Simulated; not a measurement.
# Trilayer T-ZrS2 in a field along the normal: induced dipole (PBEsol)

A gate puts a field across trilayer T-ZrS2. How large is the induced dipole, and what happens to the gap?

All values are computed: unnamed code, PBEsol, plane waves, no spin–orbit coupling; sawtooth field with a dipole correction, atoms held at their zero-field places, cell area 11.41 Å². The field is the one in the vacuum. Energy changes count from the zero-field run.

```
field (V/Å)  dipole (e·Å)  energy change (meV)  gap on the path (eV)
       0.05         0.045                 -1.1                  0.84
        0.1             ?                    ?                     ?
        0.2         0.181                -18.1                  0.74
        0.3         0.271                -40.6                  0.61
        0.4         0.361                -72.3                  0.47
```

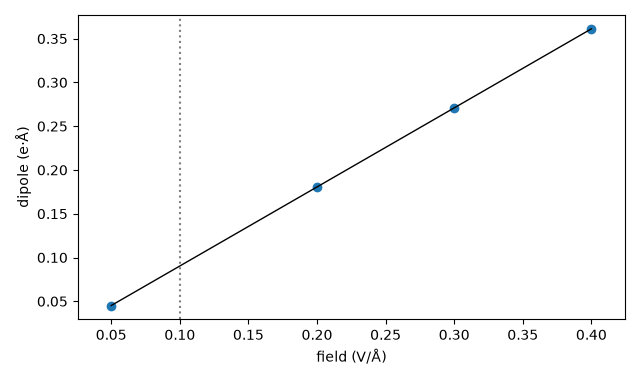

The shown rows (points), the fit (line) and the place of the withheld row (dotted).

**Fit.** A least-squares line through the shown values, as rounded, is dipole = 0.000 + 0.903 × field (V/Å); it misses them by 0.000 e·Å at most. The fit misses the rows by 0.000 e·Å on average, and their plain mean by 0.102 e·Å, so the fit does better. The slope is the electronic polarisability of the cell, α = 0.903 e·Å²/V. It also sets the energy, −αF²/2 for a sheet without a dipole of its own: -72.2 meV at 0.4 V/Å. From the weakest to the strongest field the gap on the path changes by -0.37 eV, since the field shifts the levels of one sheet against the other.

**The withheld row.** The prediction is 0.000 + 0.903 × (0.1) = 0.090 e·Å. The run gave dipole 0.090 e·Å, energy change -4.5 meV, gap on the path 0.82 eV. The miss in dipole is +0.000 e·Å, within the scatter of the fitted rows. The mean of the shown rows would have missed by -0.124 e·Å.

Ions don't move, so the lattice part of the screening is missing; semilocal functionals overestimate polarisabilities somewhat.

Measured cost of this study's runs, whether or not they are used above (ZrS2, 9 atoms, cutoff 420 eV), all on 4 threads of Intel Xeon at 2.50GHz (Skylake/Cascade Lake), shared host:

| run | level | k-mesh | runs | wall time |
| --- | --- | --- | --- | --- |
| relaxation of atoms | PBEsol+D3(BJ) | 6×6×1 | 1 | 37 s |
| SCF, states at listed k-points and DOS | PBEsol | 12×12×1 | 1 | 38 s |
| SCF and bands | PBEsol | 12×12×1 | 5 | 52 to 56 s each |

[Logs are printed without paths, hosts, clocks, repeated set-up lines and the standing remarks that a program may print on its own settings, such as how far it seeks lower states.]
